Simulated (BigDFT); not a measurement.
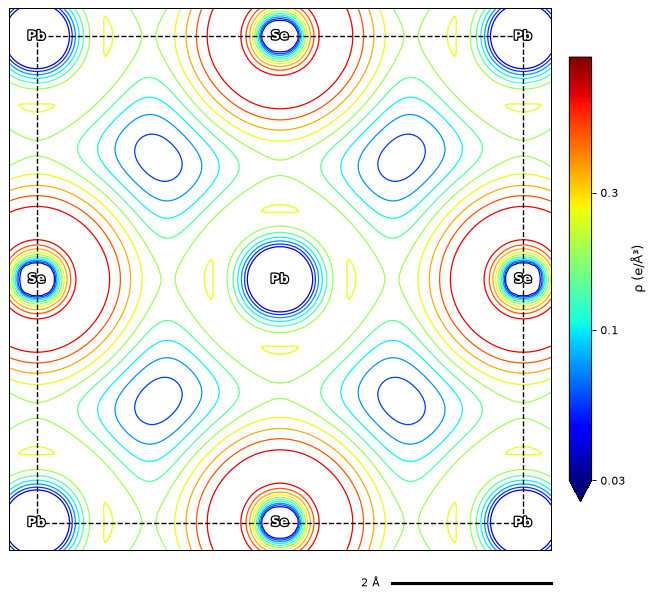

Figure. PbSe. Valence pseudo-density on the (010) plane of the conventional cell.

Space group Fm-3m; computed pressure about 2 GPa in this cell.

All numbers below come from BigDFT 1.9.6, BigDFT Kohn-Sham DFT of a periodic cell, PBE, GTH-PBE.

In a pseudopotential calculation such maps are meaningful between the atoms, not at the nuclei.

```
Pb Se
1.0
     4.32841   -4.32841    0.00000
     4.32841    4.32841    0.00000
     0.00000    0.00000    6.12130
Pb Se
4 4
Direct
  0.50000 0.00000 0.50000
  0.00000 0.50000 0.50000
  0.00000 0.00000 0.00000
  0.50000 0.50000 0.00000
  0.50000 0.00000 0.00000
  0.00000 0.50000 0.00000
  0.00000 0.00000 0.50000
  0.50000 0.50000 0.50000
```

Q: What does the map show?

A: The section cuts through Pb and Se sites. Pb–Se (3.06 Å): the density is about 0.19 e/Å³ at the midpoint. Between the atoms the lowest density in this plane is 0.05 e/Å³.

Q: Metal or insulator at this level of theory?

A: It is gapped, with a Kohn–Sham gap of 1.0 eV on the k-point mesh (the band edges may lie off the mesh, which would make the gap smaller).

Cost: the PBE single point behind this took 5.8 min of wall time on one thread of Intel Xeon 6975P-C (Granite Rapids). Launch command: `OMP_NUM_THREADS=1 bigdft`. The host was shared with other jobs, which can slow a run.
